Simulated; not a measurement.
## Charge state +2 of Ac_i (6-fold void) in AcCl3 (P6_3/m)

Aim: the structure, spin and electronic states of Ac_i (6-fold void) in AcCl3 (P6_3/m) with charge +2. The model is a cell of 48 host atoms with 1 Ac put in.

Calculated with an electronic-structure code; plane-wave PAW DFT, PBEsol; relaxation and single points of a defect supercell at fixed charge in a uniform background.

### 1. Set-up

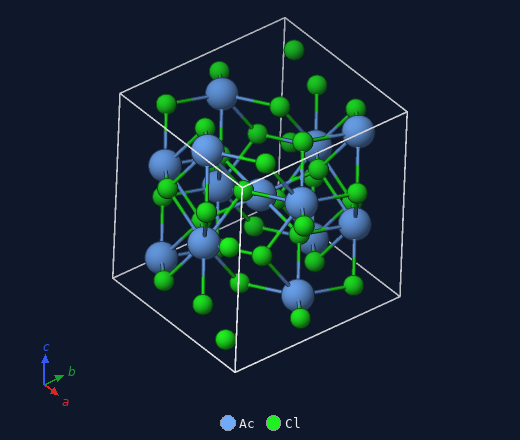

The cell as given, slightly off an axis (actinium blue, chlorine green). Bonds to atoms that aren't drawn are left out.

The cell holds 49 atoms: 13 Ac and 36 Cl. Its edges and angles: a = 13.170 Å, b = 13.170 Å, c = 8.994 Å, α = 90.0°, β = 90.0°, γ = 120.0°. It derives from AcCl3 (space group P6_3/m). Nearest the centre at fractional (0.000, 0.000, 0.250): Ac49 at 0.00 Å, Cl12 at 2.92 Å, Cl9 at 2.92 Å, Cl13 at 2.92 Å, Cl16 at 2.92 Å, Cl19 at 2.92 Å, Cl24 at 2.92 Å, Cl36 at 4.32 Å. The cell carries charge +2.

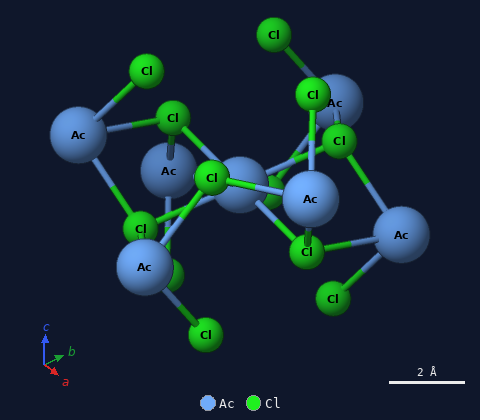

The atoms within 5 Å of the centre.

As a file:

```xyz
49
Lattice="11.4055 6.5849 0.0000 -11.4055 6.5849 0.0000 0.0000 0.0000 8.9940" Properties=species:S:1:pos:R:3 pbc="T T T"
Ac   -3.8018    2.1950    3.3728
Ac    3.8018    2.1950    3.3728
Ac    0.0000    8.7799    3.3728
Ac   -7.6036    4.3900    1.1243
Ac    0.0000    4.3900    1.1243
Ac    7.6036    4.3900    1.1243
Cl   -5.6104    4.5883    3.3728
Cl    1.9933    4.5883    3.3728
Cl   -1.8085   11.1733    3.3728
Cl   -2.9770    4.0204    1.1243
Cl    4.6267    4.0204    1.1243
Cl    0.8248   10.6054    1.1243
Cl    1.8085    1.9966    1.1243
Cl   -1.9933    8.5816    1.1243
Cl    5.6104    8.5816    1.1243
Cl   -0.8248    2.5645    3.3728
Cl   -4.6267    9.1495    3.3728
Cl    2.9770    9.1495    3.3728
Cl   -8.7721    6.0170    3.3728
Cl   -1.1684    6.0170    3.3728
Cl    6.4352    6.0170    3.3728
Cl   -6.4352    7.1529    1.1243
Cl    1.1684    7.1529    1.1243
Cl    8.7721    7.1529    1.1243
Ac   -3.8018    2.1950    7.8698
Ac    3.8018    2.1950    7.8698
Ac    0.0000    8.7799    7.8698
Ac   -7.6036    4.3900    5.6213
Ac    0.0000    4.3900    5.6213
Ac    7.6036    4.3900    5.6213
Cl   -5.6104    4.5883    7.8698
Cl    1.9933    4.5883    7.8698
Cl   -1.8085   11.1733    7.8698
Cl   -2.9770    4.0204    5.6213
Cl    4.6267    4.0204    5.6213
Cl    0.8248   10.6054    5.6213
Cl    1.8085    1.9966    5.6213
Cl   -1.9933    8.5816    5.6213
Cl    5.6104    8.5816    5.6213
Cl   -0.8248    2.5645    7.8698
Cl   -4.6267    9.1495    7.8698
Cl    2.9770    9.1495    7.8698
Cl   -8.7721    6.0170    7.8698
Cl   -1.1684    6.0170    7.8698
Cl    6.4352    6.0170    7.8698
Cl   -6.4352    7.1529    5.6213
Cl    1.1684    7.1529    5.6213
Cl    8.7721    7.1529    5.6213
Ac    0.0000    0.0000    2.2485
```

Known beforehand: the electronic dielectric constant, (3.43, 3.43, 3.72), and the static one, (7.27, 7.27, 9.66), from a response run on this crystal (DFPT, PBEsol) at that run's own cell.

The cell's shortest repeat is 9.0 Å.

The total moment is held at 1 μB.

### 2. Relaxing the atoms, PBEsol

The atoms start from small random displacements, which break the site symmetry. Forces are taken at one point at (¼, ¼, ¼). The cell holds 2 electrons fewer than the neutral one, with a uniform background that keeps it neutral on the whole. The electron count is odd, so at least one spin is unpaired; this run locks the moment at 1 μB.

File qp2_M1.relax/input.yaml:

```yaml
crystal:
  lattice:
    - [11.40546705, 6.58494953, 0.0]
    - [-11.4054671, 6.58494944, 0.0]
    - [0.0, 0.0, 4.49702315]
  atoms:
    - { symbol: Ac, position: [0.0, 0.33333333, 0.75] }
    - { symbol: Ac, position: [0.33333333, 0.0, 0.75] }
    - { symbol: Ac, position: [0.66666667, 0.66666667, 0.75] }
    - { symbol: Ac, position: [0.0, 0.66666667, 0.25] }
    - { symbol: Ac, position: [0.33333333, 0.33333333, 0.25] }
    - { symbol: Ac, position: [0.66666667, 0.0, 0.25] }
    - { symbol: Cl, position: [0.10244526, 0.59434648, 0.75] }
    - { symbol: Cl, position: [0.43577859, 0.26101315, 0.75] }
    - { symbol: Cl, position: [0.76911192, 0.92767981, 0.75] }
    - { symbol: Cl, position: [0.17476544, 0.43577859, 0.25] }
    - { symbol: Cl, position: [0.50809878, 0.10244526, 0.25] }
    - { symbol: Cl, position: [0.84143211, 0.76911192, 0.25] }
    - { symbol: Cl, position: [0.23088808, 0.07232019, 0.25] }
    - { symbol: Cl, position: [0.56422141, 0.73898685, 0.25] }
    - { symbol: Cl, position: [0.89755474, 0.40565352, 0.25] }
    - { symbol: Cl, position: [0.15856789, 0.23088808, 0.75] }
    - { symbol: Cl, position: [0.49190122, 0.89755474, 0.75] }
    - { symbol: Cl, position: [0.82523456, 0.56422141, 0.75] }
    - { symbol: Cl, position: [0.07232019, 0.84143211, 0.75] }
    - { symbol: Cl, position: [0.40565352, 0.50809878, 0.75] }
    - { symbol: Cl, position: [0.73898685, 0.17476544, 0.75] }
    - { symbol: Cl, position: [0.26101315, 0.82523456, 0.25] }
    - { symbol: Cl, position: [0.59434648, 0.49190122, 0.25] }
    - { symbol: Cl, position: [0.92767981, 0.15856789, 0.25] }
  supercell: [1, 1, 2]
  defects: [{ interstitial: { symbol: Ac, position: [0.0, 0.0, 0.25] } }]
total_charge: 2
basis:
  ecutwfc: 420
  xc_grid: 2
hamiltonian:
  xc: pbesol
kpoints:
  mp_grid: { grid: [1, 1, 1], shift: [0.25, 0.25, 0.25] }
magnetization:
  spin_polarized: true
  initial_magnetization: 1
  spin_locking: { lock_magnetization: hard }
scf:
  occupations: { method: fixed }
  max_iter: 80
output:
  forces: true
  charged_corrections: { epsilon: [3.43, 3.43, 3.72], static_epsilon: [7.27, 7.27, 9.66] }
relax:
  f_tol: 0.02
  max_steps: 80
  random_displacement: { seed: 713 }
checkpoint:
  write: "../qp2_M1.relax.run"
  compress: false
  write_wavefunctions: true
  write_every: 100000
```

The run is started by

```
$ dft run input.yaml --threads 4 --pin off --max-ram 7536MiB --backend cpu --events-out ev --progress --plain --runs-dir out
```

Numbers of over 12 decimals in the logs are rounded to 6 here.

What it wrote:

```text
[... repeated set-up lines and file paths are left out, and long positions are rounded to six places ...]
Warning: basis.ecutwfc = 420 eV is below the records' recommended 590 eV, and the density's cutoff is lower with it unless basis.ecutrho_ratio is high enough to keep the records' density cutoff: compare with a run at a higher cutoff
Engine: dft, aarch64-unknown-linux-gnu
Pseudopotentials: kind: paw
Pseudopotential: Ac, paw, valence charge 21, recommended cutoff 590 eV (normal), Ac.paw
Pseudopotential: Cl, paw, valence charge 7, recommended cutoff 420 eV (normal), Cl.paw
Functional definition: PBEsol
  exchange = pbesol_x
  correlation = pbesol_c
Crystal: 49 atoms, lattice volume = 1350.985 Å³
Basis set: ecut = 420 eV, 26359 PW (Γ), exchange–correlation on 200×200×144 points (8 copies of the dense FFT grid, shifted against one another)
Bands: 315, of which v1, the nominal top of the filled ones, is band 262 counted from 1 (261 counted from 0)
Symmetry: 1 space group operations
k-points: 1
Non-local potential: Ac, projectors of the file, l = 0: 3, l = 1: 3, l = 2: 3, l = 3: 3
Non-local potential: Cl, projectors of the file, l = 0: 2, l = 1: 2, l = 2: 2
PAW form: soft (Blöchl's): semilocal exchange-correlation on the pseudo side does not see the compensation charge
PAW frozen core: Ac, regenerated for the run's functional, and the local potential with it (the file was generated under x = pbe(κ = 0.804, μ = 0.219515), c = pbe(β = 0.066725))
PAW frozen core: Cl, regenerated for the run's functional, and the local potential with it (the file was generated under x = pbe(κ = 0.804, μ = 0.219515), c = pbe(β = 0.066725))
PAW one-centre angular grid: Ac, 590 points (default); XC on 64 Gauss nodes
PAW one-centre angular grid: Cl, 110 points (default); XC on 64 Gauss nodes
Initial density: superposition of atomic densities (chi_scale 0.1, normalization cell, long waves kept (reshape's long-wave potential 0.52 eV rms))
Starting moments: Σ|m| = 1 μB on 49 of 49 sites
Initial wavefunctions: pseudopotential atomic-orbital guess
Functional: x = pbesol(κ = 0.804, μ = 0.123457), c = pbesol(β = 0.046)
SCF iter   1: F=—  HF=-244551.271148 eV  |F-HF|=—  |Δ(HF+E_count)|=         —  Δρ=4.55e-2 (↑4.55e-2 ↓4.14e-2)  dr2=2.80e2  dr2_m=6.25e-1  M=1.000 μB ∫|m|=1.094 μB  β_m=0.30  ethr=3.10e-3  ⟨swp⟩=14.0  Hψ=3370  notcnv=0  defer=100
preconditioner: auto → Resta (q_TF=auto, 2.329 Å⁻¹)  ε∞=4.1  [insulator: Δε(μ)=0.118 eV  Ē_g=10.967 eV  n_scr=282 (ndim 8)  ℏωp=19.4 eV  f_vac=0.076  ε∞_Penn≈4.1  vacuum switching on, ρ_ref=8.7e-3 e/Å³]
spin=Collinear: Resta preconditioning applied to the charge; magnetization (m = ρ↑ − ρ↓) channel mixes plain (no charge-response kernel on spin).
SCF iter   2: F=—  HF=-244500.833644 eV  |F-HF|=—  |Δ(HF+E_count)|=    5.04e1  Δρ=1.78e-2 (↑1.78e-2 ↓1.76e-2)  dr2=4.94e1  dr2_m=6.86e-2  M=1.000 μB ∫|m|=1.017 μB  β_m=0.39  ethr=3.10e-3  ⟨swp⟩=7.0  Hψ=1648  notcnv=0  defer=104
SCF iter   3: F=—  HF=-244486.802069 eV  |F-HF|=—  |Δ(HF+E_count)|=    1.40e1  Δρ=7.68e-3 (↑7.60e-3 ↓7.68e-3)  dr2=8.05e0  dr2_m=1.18e-2  M=1.000 μB ∫|m|=1.042 μB  β_m=0.53  ethr=3.10e-3  ⟨swp⟩=4.0  Hψ=1060  notcnv=0  defer=102
SCF iter   4: F=—  HF=-244484.427385 eV  |F-HF|=—  |Δ(HF+E_count)|=    2.37e0  Δρ=3.00e-3 (↑2.98e-3 ↓3.00e-3)  dr2=5.76e-1  dr2_m=6.92e-4  M=1.000 μB ∫|m|=1.081 μB  β_m=0.68  ethr=1.54e-3  ⟨swp⟩=3.5  Hψ=1024  notcnv=0  defer=102
SCF iter   5: F=—  HF=-244484.802257 eV  |F-HF|=—  |Δ(HF+E_count)|=   3.75e-1  Δρ=8.62e-4 (↑8.62e-4 ↓8.34e-4)  dr2=4.00e-2  dr2_m=2.08e-4  M=1.000 μB ∫|m|=1.099 μB  β_m=0.81  ethr=1.10e-4  ⟨swp⟩=5.0  Hψ=940  notcnv=0  defer=103
SCF iter   6: F=—  HF=-244484.916483 eV  |F-HF|=—  |Δ(HF+E_count)|=   1.14e-1  Δρ=4.14e-4 (↑4.14e-4 ↓2.48e-4)  dr2=7.70e-3  dr2_m=3.19e-4  M=1.000 μB ∫|m|=1.101 μB  β_m=0.90  ethr=7.64e-6  ⟨swp⟩=4.5  Hψ=974  notcnv=0  defer=103
SCF iter   7: F=—  HF=-244484.946747 eV  |F-HF|=—  |Δ(HF+E_count)|=   3.03e-2  Δρ=3.62e-4 (↑3.62e-4 ↓8.00e-5)  dr2=4.03e-3  dr2_m=3.52e-4  M=1.000 μB ∫|m|=1.102 μB  β_m=0.95  ethr=1.47e-6  ⟨swp⟩=4.0  Hψ=986  notcnv=0  defer=103
SCF iter   8: F=—  HF=-244484.953483 eV  |F-HF|=—  |Δ(HF+E_count)|=   6.74e-3  Δρ=2.54e-4 (↑2.54e-4 ↓6.47e-5)  dr2=2.17e-3  dr2_m=1.61e-4  M=1.000 μB ∫|m|=1.103 μB  β_m=0.98  ethr=7.71e-7  ⟨swp⟩=5.0  Hψ=1260  notcnv=0  defer=103
SCF iter   9: F=—  HF=-244484.956492 eV  |F-HF|=—  |Δ(HF+E_count)|=   3.01e-3  Δρ=2.12e-4 (↑2.12e-4 ↓4.48e-5)  dr2=9.88e-4  dr2_m=1.49e-4  M=1.000 μB ∫|m|=1.106 μB  β_m=0.94  ethr=4.14e-7  ⟨swp⟩=6.0  Hψ=1516  notcnv=0  defer=103
SCF iter  10: F=—  HF=-244484.957945 eV  |F-HF|=—  |Δ(HF+E_count)|=   1.45e-3  Δρ=5.25e-5 (↑5.25e-5 ↓1.26e-5)  dr2=5.50e-5  dr2_m=9.44e-6  M=1.000 μB ∫|m|=1.104 μB  β_m=0.97  ethr=1.89e-7  ⟨swp⟩=3.5  Hψ=1341  notcnv=0  defer=103
SCF iter  11: F=—  HF=-244484.958081 eV  |F-HF|=—  |Δ(HF+E_count)|=   1.36e-4  Δρ=1.87e-5 (↑1.87e-5 ↓3.67e-6)  dr2=7.51e-6  dr2_m=1.16e-6  M=1.000 μB ∫|m|=1.104 μB  β_m=0.98  ethr=1.91e-9  ⟨swp⟩=7.5  Hψ=2726  notcnv=0
SCF iter  12: F=—  HF=-244484.958089 eV  |F-HF|=—  |Δ(HF+E_count)|=   8.23e-6  Δρ=7.05e-6 (↑7.05e-6 ↓1.62e-6)  dr2=1.06e-6  dr2_m=1.55e-7  M=1.000 μB ∫|m|=1.104 μB  β_m=0.99  ethr=1.44e-9  ⟨swp⟩=5.5  Hψ=1897  notcnv=0
SCF iter  13: F=-244484.958092 eV  HF=-244484.958091 eV  |F-HF|=2.66e-7  |Δ(HF+E_count)|=   2.11e-6  Δρ=1.85e-6 (↑1.85e-6 ↓5.08e-7)  dr2=8.77e-8  dr2_m=1.07e-8  M=1.000 μB ∫|m|=1.104 μB  ethr=2.03e-10  ⟨swp⟩=4.5  Hψ=1639  notcnv=0
SCF 1 converged in 13 iterations: F = -244484.958092 eV  dr2 = 8.77e-8
  greatest PAW one-centre occupation: 0.995 electrons in one spin orbital (limit 2), on the Ac atom at site 48 (counted from 0), in its partial waves of l = 2
relax step   1: F+E_penalty+E_count = -244484.95809157 eV  Δ(F+E_penalty+E_count) = +0.000e0 eV  max|allowed force component| = 1.193e0 eV/Å  Δτ_max = 0.0000 Å  (13 SCF iters, dr2 threshold 1.00e-5 eV, accepted)
[... the SCF cycles and remarks between the steps are left out from here to the last step ...]
relax step   2: F+E_penalty+E_count = -244485.42847692 eV  Δ(F+E_penalty+E_count) = -4.704e-1 eV  max|allowed force component| = 8.210e-1 eV/Å  Δτ_max = 0.1949 Å  (7 SCF iters, dr2 threshold 8.89e-5 eV, accepted)
relax step   3: F+E_penalty+E_count = -244485.78827784 eV  Δ(F+E_penalty+E_count) = -3.598e-1 eV  max|allowed force component| = 1.103e-1 eV/Å  Δτ_max = 0.0984 Å  (7 SCF iters, dr2 threshold 4.21e-5 eV, accepted)
relax step   4: F+E_penalty+E_count = -244485.78097656 eV  Δ(F+E_penalty+E_count) = +7.301e-3 eV  max|allowed force component| = 1.635e-1 eV/Å  Δτ_max = 0.0791 Å  (8 SCF iters, dr2 threshold 7.60e-7 eV, rejected (line search))
relax step   5: F+E_penalty+E_count = -244485.79771415 eV  Δ(F+E_penalty+E_count) = -9.436e-3 eV  max|allowed force component| = 2.465e-2 eV/Å  Δτ_max = 0.0256 Å  (9 SCF iters, accepted)
SCF iter   1: F=—  HF=-244485.798215 eV  |F-HF|=—  |Δ(HF+E_count)|=         —  Δρ=1.08e-4 (↑1.08e-4 ↓9.56e-5)  dr2=8.81e-4  dr2_m=9.13e-6  M=1.000 μB ∫|m|=1.100 μB  β_m=0.30  ethr=1.50e-6  ⟨swp⟩=5.0  Hψ=1468  notcnv=0  defer=103
SCF iter   2: F=—  HF=-244485.798065 eV  |F-HF|=—  |Δ(HF+E_count)|=   1.50e-4  Δρ=7.10e-5 (↑7.10e-5 ↓5.92e-5)  dr2=3.09e-4  dr2_m=5.10e-6  M=1.000 μB ∫|m|=1.100 μB  β_m=0.51  ethr=1.68e-7  ⟨swp⟩=2.0  Hψ=1213  notcnv=0  defer=103
SCF iter   3: F=—  HF=-244485.798007 eV  |F-HF|=—  |Δ(HF+E_count)|=   5.78e-5  Δρ=2.32e-5 (↑2.32e-5 ↓1.43e-5)  dr2=1.56e-5  dr2_m=9.13e-7  M=1.000 μB ∫|m|=1.099 μB  β_m=0.74  ethr=5.90e-8  ⟨swp⟩=2.0  Hψ=1050  notcnv=0  defer=102
SCF iter   4: F=—  HF=-244485.798059 eV  |F-HF|=—  |Δ(HF+E_count)|=   5.21e-5  Δρ=7.66e-6 (↑7.66e-6 ↓4.74e-6)  dr2=2.61e-6  dr2_m=8.56e-8  M=1.000 μB ∫|m|=1.099 μB  β_m=0.83  ethr=2.99e-9  ⟨swp⟩=2.5  Hψ=998  notcnv=0  defer=90
SCF iter   5: F=—  HF=-244485.798066 eV  |F-HF|=—  |Δ(HF+E_count)|=   7.36e-6  Δρ=2.21e-6 (↑2.21e-6 ↓1.79e-6)  dr2=3.05e-7  dr2_m=3.50e-9  M=1.000 μB ∫|m|=1.099 μB  β_m=0.91  ethr=5.00e-10  ⟨swp⟩=2.0  Hψ=998  notcnv=0  defer=90
iter 6 did not close the SCF: its close was put off for a magnetic moment that had not settled (scf_convergence_deferred on its scf_iter line)
SCF iter   6: F=-244485.798068 eV  HF=-244485.798068 eV  |F-HF|=5.22e-8  |Δ(HF+E_count)|=   1.21e-6  Δρ=7.00e-7 (↑7.00e-7 ↓4.19e-7)  dr2=1.33e-8  dr2_m=1.41e-9  M=1.000 μB ∫|m|=1.099 μB  β_m=0.96  ethr=1.91e-11  ⟨swp⟩=5.0  Hψ=1989  notcnv=0
SCF iter   7: F=-244485.798068 eV  HF=-244485.798068 eV  |F-HF|=7.83e-9  |Δ(HF+E_count)|=   5.03e-8  Δρ=2.52e-7 (↑2.52e-7 ↓1.52e-7)  dr2=2.10e-9  dr2_m=1.69e-10  M=1.000 μB ∫|m|=1.099 μB  ethr=2.55e-12  ⟨swp⟩=1.5  Hψ=1649  notcnv=0
SCF 6 converged in 7 iterations: F = -244485.798068 eV  dr2 = 2.10e-9
relax step   6: F+E_penalty+E_count = -244485.79806776 eV  Δ(F+E_penalty+E_count) = -3.536e-4 eV  max|allowed force component| = 1.645e-2 eV/Å  Δτ_max = 0.0038 Å  (7 SCF iters, accepted)
NSCF: frozen V_eff on 1 k-points
the band table was solved once a step of the walk had ended and its energy, with any forces and stress, was formed, with the checks that follow a solve (3284 applications of the Hamiltonian). They found nothing against the state; [...]
SCF converged after 7 iterations
Stability checked in part: among states of this total moment the steps that led to this state did not find it unstable. No probe was made; neither looks for a lower state of another moment (fixed_total_moment; see scf.lower_state_search)
Magnetization: 1.0000 μB (262.0000 up, 261.0000 down)
Absolute magnetization: 1.0956 μB (∫|ρ↑−ρ↓|, with the PAW one-centre terms)
Spin contamination: 0.0017 ħ² per cell (⟨S²⟩ above its minimum at these occupations)
Per-site moments (μB) at R_I (Å): [(0.00387287, 1.216396), (0.00377884, 1.209759), (0.020825, 1.228475), [... 46 left out ...]
Free energy (F): -244485.798068 eV
Harris-Foulkes:  -244485.798068 eV  (|F-HF|=7.83e-9)
Internal energy: -244485.798068 eV  (E = F + TS)
E sigma→0 (E₀):  -244485.798068 eV
Fermi energy:    9.818015 (↑ 9.818015, ↓ 5.390080) eV
--- Per-component energies (eV) ---
  E_band       = -9562.377745
  E_kinetic    = 10953.005808
  E_local      = -61626.661105  (includes V_loc(G=0)·N_el)
  E_nonlocal   = 9289.477911
  E_hartree    = 22341.478620
  E_xc         = -11794.700892
  E_vxc        = -7280.057455  (∫ρ·V_xc dr)
  E_paw        = -172326.547550  (= ΣΔE_a)
  E_vpaw       = -5582.067994  (= ΣTr[D̂ρ^β])
  E_aug_tail   = 0.968276  (compensation charges beyond the density's cutoff)
  E_ewald      = -41328.734209
  E_core_change = 5.915072  (= ΣΔE_core)
  E_smearing   = -0.000000  (= −TS)
  E_closure    = -0.000000  (closes the sum)
  E_deformation_potential = 28.026656  (in the stress; not in F)
  Σ components = -244485.798068   (vs F -244485.798068, Δ=0.00e0)
--- Forces (eV/Å), atoms counted from 1 ---
  atom   1  Ac    -0.00750506    -0.00039676     0.00175850
  atom   2  Ac    -0.01645236    -0.00805511    -0.00021359
  [... 6 atoms left out ...]
  atom   9  Cl    -0.00226025    -0.00127899    -0.00081668
  [... 2 atoms left out ...]
  atom  12  Cl    -0.00307846     0.00232442    -0.00263090
  atom  13  Cl     0.00424965    -0.00212598    -0.00290935
  [... 2 atoms left out ...]
  atom  16  Cl     0.00421185    -0.00345348     0.00315271
  [... 2 atoms left out ...]
  atom  19  Cl     0.00097174     0.00304005     0.00102087
  [... 4 atoms left out ...]
  atom  24  Cl    -0.00053134    -0.00094183     0.00142464
  [... 8 atoms left out ...]
  atom  33  Cl    -0.00079781    -0.00028475     0.00085648
  [... 2 atoms left out ...]
  atom  36  Cl    -0.00051756    -0.00110981     0.00171498
  [... 3 atoms left out ...]
  atom  40  Cl    -0.00104145    -0.00054155    -0.00253532
  [... 8 atoms left out ...]
  atom  49  Ac    -0.00025384     0.00421798    -0.00006717
  max |Σ_I F_I| component: 1.31e-5 eV/Å
--- Charged-cell corrections in eV (Makov–Payne, q = +2.000 e, ε = [7.270, 7.270, 9.660]) ---
  F (periodic)     = -244485.798068  (uncorrected; the corrections below are reported, never added to it)
  E_corr1          = +0.868001  (monopole, q²α_M/2ε̄L, of the cell on which ε is isotropic)
  F Makov-Payne    = -244484.930067  (F + E_corr1; no measured alignment; for a localised charge, not one spread in a band: unchecked)
  no potential alignment in this run, which stands beside a crystal: run the host's input off dft write-host-input, and read the two finished runs by dft place-levels (neither reads a slab, a wire or a sheet, whose cell leaves a vacuum)
--- Band table (eV) ---
  k-point 0 ↑: bands = ["-66.6429", "-66.6333", "-66.5961", "-66.5460", [... 307 left out ...] "12.3728", "12.4205", "12.4528", "12.5039"]
  k-point 0 ↓: bands = ["-66.6332", "-66.6240", "-66.5875", "-66.5413", [... 307 left out ...] "12.4125", "12.4727", "12.4863", "12.5435"]
--- Relaxed structure (6 steps of the walk, 5 accepted, 0 SCFs on fresh bases) ---
  F+E_penalty+E_count = -244485.79806776 eV   max|allowed force component| = 1.645e-2 eV/Å
  atoms:
    - { symbol: Ac, position: [-0.004663, 0.339998, 0.379754] }
    - { symbol: Ac, position: [0.346259, 0.003448, 0.378945] }
    [... 6 atoms left out ...]
    - { symbol: Cl, position: [0.767084, 0.925856, 0.370623] }
    [... 2 atoms left out ...]
    - { symbol: Cl, position: [0.845862, 0.769111, 0.120737] }
    - { symbol: Cl, position: [0.233415, 0.073899, 0.130069] }
    [... 2 atoms left out ...]
    - { symbol: Cl, position: [0.154690, 0.230775, 0.379638] }
    [... 2 atoms left out ...]
    - { symbol: Cl, position: [0.077725, 0.844290, 0.373070] }
    [... 4 atoms left out ...]
    - { symbol: Cl, position: [0.922899, 0.155333, 0.127243] }
    [... 8 atoms left out ...]
    - { symbol: Cl, position: [0.771015, 0.928398, 0.881963] }
    [... 2 atoms left out ...]
    - { symbol: Cl, position: [0.844502, 0.772599, 0.623269] }
    [... 3 atoms left out ...]
    - { symbol: Cl, position: [0.156108, 0.227162, 0.877101] }
    [... 8 atoms left out ...]
    - { symbol: Ac, position: [0.000237, -0.000196, 0.250480] }
```

Run time: 4.6 min. Hardware: 4 threads of Arm Neoverse V2, shared host; peak memory 5.4 GiB.

(Continued in part 2 of 2.)

[Logs are printed without paths, hosts, clocks, repeated set-up lines and the standing remarks that a program may print on its own settings, such as how far it seeks lower states.]

[Hosts, paths, dates, database ids (printed as entryN), source tags and the programs' standing remarks are cut or masked in the printed files.]

[A defect's name tells the site on which it was built; relaxed atoms can leave that site.]

[For some hosts the program warned that the k-mesh of the response run may be too coarse for force constants and the static dielectric constant; such warnings are not shown here.]
